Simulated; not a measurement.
# Cu3Ge: a trial structure relaxed, part 3 of 3

Where does Cu3Ge go from the start given, structure listed in a database for this formula (Pmmn, No. 59)?

DFT PBE, scalar-relativistic, plane waves, PAW.

### Step 4. The relaxation

File input.yaml:

```yaml
crystal:
  lattice:
    - [4.1793352199, 0.0, 0.0]
    - [0.0, 5.3917407783, 0.0]
    - [0.0, 0.0, 4.5729126449]
  atoms:
    - { symbol: Cu, position: [0.0, 0.5, 0.1671142094] }
    - { symbol: Cu, position: [0.5, 0.0, 0.8328857906] }
    - { symbol: Cu, position: [0.5, 0.2489563201, 0.3360643429] }
    - { symbol: Cu, position: [0.5, 0.7510436799, 0.3360643429] }
    - { symbol: Cu, position: [0.0, 0.2510436799, 0.6639356571] }
    - { symbol: Cu, position: [0.0, 0.7489563201, 0.6639356571] }
    - { symbol: Ge, position: [0.5, 0.5, 0.8274963153] }
    - { symbol: Ge, position: [0.0, 0.0, 0.1725036847] }
basis:
  ecutwfc: 420
kpoints:
  mp_grid: { grid: [10, 8, 8] }
hamiltonian:
  xc: pbe
scf:
  occupations: { method: gaussian, width: 0.1 }
output:
  forces: true
  stress: true
  eigenvalues: true
relax:
  adjacent_minimum: "off"
  f_tol: 0.01
  max_steps: 80
  cell: { stress_tol: 0.05 }
```

Started as:

```sh
dft run input.yaml --threads 1 --pin off --max-ram 2560MiB --backend cpu --events-out ev --progress --plain --runs-dir out
```

Standard output:

```text
Warning: RAYON_NUM_THREADS=1 ignored (pool sized by the plan → 1); use --threads N
Engine: dft, x86_64-unknown-linux-gnu
Pseudopotentials: kind: paw
Pseudopotential: Cu, paw, valence charge 19, recommended cutoff 420 eV (normal), Cu.paw
Pseudopotential: Ge, paw, valence charge 14, recommended cutoff 420 eV (normal), Ge.paw
Functional definition: PBE
  parameter kappa = 0.804
  parameter beta = 0.06672455060314922
  exchange = pbe_x(kappa = kappa, mu = beta*pi^2/3)
  correlation = pbe_c(beta = beta)
Crystal: 8 atoms, lattice volume = 103.046 Å³
Basis set: ecut = 420 eV, 2005 PW (Γ), exchange–correlation on 60×80×64 points (8 copies of the dense FFT grid, shifted against one another)
Bands: 86, of which v1, the nominal top of the filled ones, is band 71 counted from 1 (70 counted from 0)
Symmetry: 8 space group operations
Space group: Pmmn (ITA 59), of the structure as read, at distance tolerance 4.7e-5 Å
k-points: 150 of 640
Non-local potential: Cu, projectors of the file, l = 0: 3, l = 1: 2, l = 2: 3, l = 3: 1
Non-local potential: Ge, projectors of the file, l = 0: 2, l = 1: 2, l = 2: 3, l = 3: 1
PAW form: soft (Blöchl's): semilocal exchange-correlation on the pseudo side does not see the compensation charge
PAW one-centre angular grid: Cu, 590 points (default); XC on 64 Gauss nodes
PAW one-centre angular grid: Ge, 590 points (default); XC on 64 Gauss nodes
Initial density: superposition of atomic densities (neutral atoms: chi_scale 0, normalization atom), corrected by the library's trained network
Initial wavefunctions: pseudopotential atomic-orbital guess
Functional: x = pbe(κ = 0.804, μ = 0.2195149727645171), c = pbe(β = 0.06672455060314922)
SCF iter   1: F=—  HF=-48341.030085 eV  |F-HF|=—  |Δ(HF+E_count)|=         —  Δρ=2.43e-3  dr2=4.09e-3  ethr=1.77e-3  ⟨swp⟩=4.8  Hψ=38709  notcnv=0  defer=624
preconditioner: auto → Kerker (q_TF=auto, 2.878 Å⁻¹)  [metal: Δε(μ)=0.017 eV  Ē_g=14.054 eV  σ=0.100 eV  W_gap=0.09  n_scr=38 (ndim 8)  ℏωp=35.5 eV  f_vac=0.000  D(μ)=2.02/eV (n_scr^D=10)]
SCF iter   2: F=—  HF=-48341.030466 eV  |F-HF|=—  |Δ(HF+E_count)|=   3.81e-4  Δρ=1.20e-3  dr2=9.68e-4  ethr=2.88e-6  ⟨swp⟩=2.0  Hψ=20740  notcnv=0  defer=681
SCF iter   3: F=—  HF=-48341.030624 eV  |F-HF|=—  |Δ(HF+E_count)|=   1.58e-4  Δρ=6.74e-4  dr2=4.42e-4  ethr=6.82e-7  ⟨swp⟩=2.0  Hψ=16895  notcnv=0  defer=681
SCF iter   4: F=—  HF=-48341.030578 eV  |F-HF|=—  |Δ(HF+E_count)|=   4.54e-5  Δρ=1.52e-4  dr2=1.99e-5  ethr=3.11e-7  ⟨swp⟩=2.1  Hψ=16102  notcnv=0  defer=681
SCF iter   5: F=—  HF=-48341.030590 eV  |F-HF|=—  |Δ(HF+E_count)|=   1.20e-5  Δρ=7.41e-5  dr2=3.49e-6  ethr=1.40e-8  ⟨swp⟩=2.0  Hψ=18636  notcnv=0  defer=681
SCF iter   6: F=—  HF=-48341.030589 eV  |F-HF|=—  |Δ(HF+E_count)|=   8.49e-7  Δρ=2.38e-5  dr2=5.25e-7  ethr=2.46e-9  ⟨swp⟩=2.0  Hψ=19658  notcnv=0  defer=681
SCF iter   7: F=—  HF=-48341.030589 eV  |F-HF|=—  |Δ(HF+E_count)|=   5.36e-8  Δρ=1.44e-5  dr2=1.56e-7  ethr=7.04e-11  ⟨swp⟩=8.2  Hψ=58537  notcnv=0
SCF iter   8: F=-48341.030589 eV  HF=-48341.030589 eV  |F-HF|=1.43e-8  |Δ(HF+E_count)|=   4.86e-8  Δρ=4.28e-6  dr2=1.56e-8  ethr=7.04e-11  ⟨swp⟩=4.0  Hψ=39023  notcnv=0
SCF 1 converged in 8 iterations: F = -48341.030589 eV  dr2 = 1.56e-8
relax step   1: F+E_penalty+E_count = -48341.03058937 eV  Δ(F+E_penalty+E_count) = +0.000e0 eV  max|allowed force component| = 3.093e-2 eV/Å  Δτ_max = 0.0000 Å  P = +0.275 GPa  Ω = 103.046 Å³  (8 SCF iters, dr2 threshold 1.00e-7 eV, accepted)
[... 14 lines left out ...]
relax step   2: F+E_penalty+E_count = -48341.03653105 eV  Δ(F+E_penalty+E_count) = -5.942e-3 eV  max|allowed force component| = 1.646e-2 eV/Å  Δτ_max = 0.0022 Å  P = +0.142 GPa  Ω = 103.113 Å³  energy of the carried Pulay correction = -4.032e-5 eV  (6 SCF iters, dr2 threshold 8.00e-7 eV, accepted)
[... 12 lines left out ...]
relax step   3: F+E_penalty+E_count = -48341.04110664 eV  Δ(F+E_penalty+E_count) = -4.576e-3 eV  max|allowed force component| = 1.457e-3 eV/Å  Δτ_max = 0.0035 Å  P = +0.238 GPa  Ω = 102.988 Å³  energy of the carried Pulay correction = +3.438e-5 eV  (6 SCF iters, dr2 threshold 8.00e-7 eV, accepted)
[... 12 lines left out ...]
relax step   4: F+E_penalty+E_count = -48341.03747032 eV  Δ(F+E_penalty+E_count) = +3.636e-3 eV  max|allowed force component| = 3.828e-3 eV/Å  Δτ_max = 0.0021 Å  P = -1.075 GPa  Ω = 104.109 Å³  energy of the carried Pulay correction = -6.311e-4 eV  (7 SCF iters, dr2 threshold 1.96e-7 eV, rejected (line search))
[... 14 lines left out ...]
relax step   5: F+E_penalty+E_count = -48341.04115427 eV  Δ(F+E_penalty+E_count) = -4.762e-5 eV  max|allowed force component| = 4.513e-4 eV/Å  Δτ_max = 0.0008 Å  P = +0.003 GPa  Ω = 103.183 Å³  energy of the carried Pulay correction = -8.217e-5 eV  (10 SCF iters, accepted)
[... 18 lines left out ...]
relax step   6: F+E_penalty+E_count = -48341.04123158 eV  Δ(F+E_penalty+E_count) = -7.732e-5 eV  max|allowed force component| = 4.460e-4 eV/Å  Δτ_max = 0.0000 Å  P = +0.002 GPa  Ω = 103.183 Å³  stress off target by 1.22e-2 GPa  SCF on the basis re-selected at this cell (its energy is not comparable with the rows above)  (9 SCF iters)
basis re-selected at this cell: Δ(F+E_penalty+E_count) = -7.732e-5 eV, ΔP = -0.001 GPa vs the last step (what re-selecting the basis moved, of the pressure what is left beyond the Pulay correction that the steps carried, after the strain that the cell walked since its last selection, with what the two solves' SCF thresholds leave and, on support functions, any second-order correction that the steps lacked; it is no measure of the basis error at this ecutwfc). The dense FFT grid was sized anew with the basis: this SCF ran on 30×36×32 points, the steps before it on 30×40×32, so part of this shift can come from that change (see relax.cell in the input reference). This SCF's stress stands 1.22e-2 GPa from its target on what of the cell is left free (relax.cell.stress_tol is 5.00e-2 GPa) and its largest allowed force component is 4.46e-4 eV/Å (relax.f_tol is 1.00e-2 eV/Å): within both
SCF converged after 9 iterations
Free energy (F): -48341.041232 eV
Harris-Foulkes:  -48341.041232 eV  (|F-HF|=0.00e0)
Internal energy: -48341.030787 eV  (E = F + TS)
E sigma→0 (E₀):  -48341.036009 eV
Entropy (-TS):   -0.010444 eV (-1.306 meV/atom)
Fermi energy:    16.008171 eV
--- Per-component energies (eV) ---
  E_band       = -2378.914968
  E_kinetic    = 2022.551944
  E_local      = -29253.988336  (includes V_loc(G=0)·N_el)
  E_nonlocal   = 3188.278499
  E_hartree    = 12921.900224
  E_xc         = -688.079805
  E_vxc        = -822.334818  (∫ρ·V_xc dr)
  E_paw        = -14028.153071  (= ΣΔE_a)
  E_vpaw       = -3357.224629  (= ΣTr[D̂ρ^β])
  E_aug_tail   = 0.001907  (compensation charges beyond the density's cutoff)
  E_ewald      = -22503.542150
  E_smearing   = -0.010444  (= −TS)
  E_closure    = 0.000000  (closes the sum)
  Σ components = -48341.041232   (vs F -48341.041232, Δ=0.00e0)
--- Forces (eV/Å), atoms counted from 1 ---
  atom   1  Cu     0.00000000     0.00000000     0.00004340
  atom   2  Cu    -0.00000000    -0.00000000    -0.00004340
  atom   3  Cu    -0.00000000     0.00018402    -0.00002639
  atom   4  Cu     0.00000000    -0.00018402    -0.00002639
  atom   5  Cu     0.00000000    -0.00018402     0.00002639
  atom   6  Cu    -0.00000000     0.00018402     0.00002639
  atom   7  Ge    -0.00000000     0.00000000    -0.00044595
  atom   8  Ge     0.00000000    -0.00000000     0.00044595
  max |Σ_I F_I| component: 5.42e-20 eV/Å
--- Stress (GPa, compression-positive) ---
        0.002754      -0.000000       0.000000
       -0.000000       0.012180      -0.000000
        0.000000      -0.000000      -0.009538
  P = ⅓ Tr σ = 0.0018 GPa (0.018 kbar)
--- Band table (eV; the first three rows and the last of 150) ---
  k-point 0: bands = ["-96.9268", "-96.9236", "-96.9225", "-96.9199", "-96.8953", "-96.8947", "-54.3386", "-54.3379", "-54.3301", "-54.3273", "-54.3218", "-54.3123", "-54.3105", "-54.2969", "-54.2853", "-54.2793", "-54.2792", "-54.2763", "-54.2745", "-54.2691", "-54.2547", "-54.2499", "-54.2475", "-54.2442", "-8.7510", "-8.7491", "-8.7479", "-8.7434", "-8.7434", "-8.7431", "-8.7419", "-8.7400", "-8.7377", "-8.7302", "4.0213", "6.9962", "9.7165", "10.9375", "11.1217", "11.3277", "11.4527", "11.4972", "11.5579", "11.6695", "11.8408", "12.1349", "12.2048", "12.2564", "12.4151", "12.4870", "12.5230", "12.7686", "12.8078", "12.8476", "12.9823", "13.0862", "13.2010", "13.2089", "13.2937", "13.4254", "13.4824", "13.4967", "13.5015", "13.5898", "13.6220", "13.8538", "13.8900", "14.1564", "14.4817", "15.1897", "16.6088", "17.0251", "17.6128", "18.3258", "18.4430", "19.7616", "19.7771", "20.5942", "21.6119", "21.8461", "22.0587", "23.6460", "24.0366", "25.5579", "25.6969", "25.8152"]
[... 3 lines left out ...]
--- Relaxed structure (5 steps of the walk, 4 accepted, 1 SCFs on fresh bases) ---
  F+E_penalty+E_count = -48341.04123158 eV   max|allowed force component| = 4.460e-4 eV/Å   (the final SCF, on the basis selected at the relaxed cell)
  cell:  # Å, volume = 103.1833 Å³
    - [4.232109221681834, 2.1890121074395794e-32, -3.4411009200948776e-18]
    - [3.377766476572322e-32, 5.3198964182335375, -5.758815068938442e-33]
    - [-3.765157155844374e-18, -4.884240420900293e-33, 4.582995837784065]
  atoms:
    - { symbol: Cu, position: [3.649564796674786e-20, 0.5, 0.16651334683662608] }
    - { symbol: Cu, position: [0.5, 1.2948500930352527e-34, 0.833486653163374] }
    - { symbol: Cu, position: [0.5, 0.2484466466617394, 0.3368515023637801] }
    - { symbol: Cu, position: [0.5, 0.7515533533382607, 0.3368515023637801] }
    - { symbol: Cu, position: [4.78110909797772e-20, 0.2515533533382606, 0.6631484976362199] }
    - { symbol: Cu, position: [4.781109097977653e-20, 0.7484466466617393, 0.6631484976362199] }
    - { symbol: Ge, position: [0.5, 0.5, 0.8275891224132819] }
    - { symbol: Ge, position: [5.636989124641154e-21, 1.0716000769946935e-34, 0.17241087758671816] }
```

It took 13 min on 1 thread of AMD EPYC 7R43 (Zen 3), shared host; peak memory 1.2 GiB.

Step by step:

```
step  energy from step 1 (eV/cell)  largest force component (eV/Å)  pressure (GPa)  volume (Å³)
   1                        0.0000                          0.0309            0.28       103.05
   2                       -0.0059                          0.0165            0.14       103.11
   3                       -0.0105                          0.0015            0.24       102.99
   4                       -0.0069                          0.0038           -1.08       104.11
   5                       -0.0106                          0.0005            0.00       103.18
   6                       -0.0106                          0.0004            0.00       103.18
```

Step 1 is the start. Step 6 repeats the geometry before it on a plane-wave basis chosen anew for that cell, so its energy need not be comparable with the rows above. Step 4 was tried and not accepted.

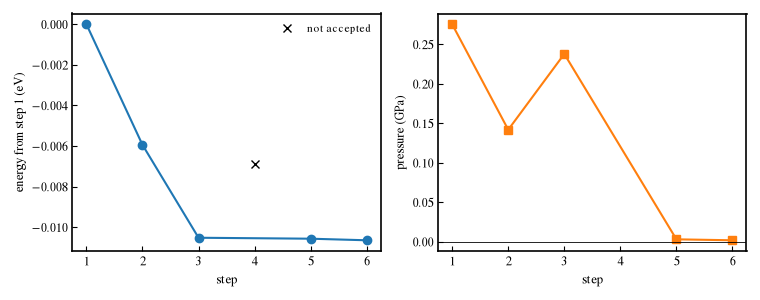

Energy and pressure along the relaxation.

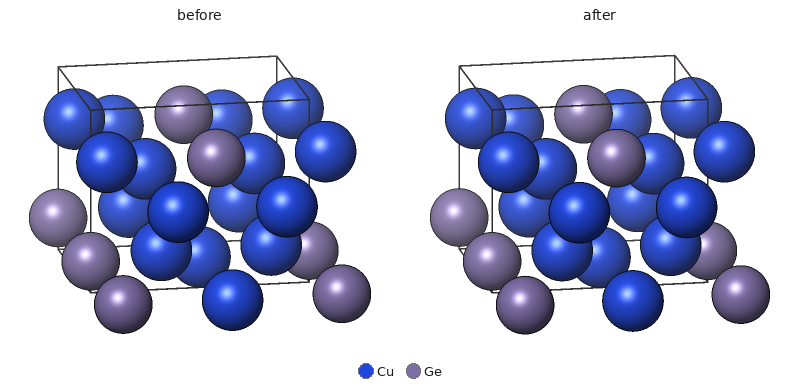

Before and after, at one scale. The change is too small to see at this scale.

|  | before | after | change |
| --- | --- | --- | --- |
| a (Å) | 4.179 | 4.232 | +1.3 % |
| b (Å) | 5.392 | 5.320 | -1.3 % |
| c (Å) | 4.573 | 4.583 | +0.2 % |
| volume (Å³/atom) | 12.88 | 12.90 | +0.1 % |
| shortest distance (Å) | 2.572 | 2.591 | +0.7 % |
| space group (0.01 Å) | Pmmn | Pmmn | same |

The run keeps the 8 symmetry operations of the start, so it could not have lowered the symmetry.

### Step 5. Results

What follows sums up all 3 parts. Changes of volume or cell count from the first structure of part 1.

Formation energies count from the elements, computed with the same settings in runs not shown here.

```
                          quantity                                                                      value
                              cell  a = 4.232 Å, b = 5.320 Å, c = 4.583 Å, α = 90.00°, β = 90.00°, γ = 90.00°
                       space group                                                              Pmmn (No. 59)
                            volume                                                              12.90 Å³/atom
                   gap on the mesh                                                               none (metal)
formation energy from the elements                                                             -0.003 eV/atom
```

The space group stayed Pmmn, and from the first guess the volume went from 12.34 to 12.90 Å³/atom. Its formation energy is near zero.
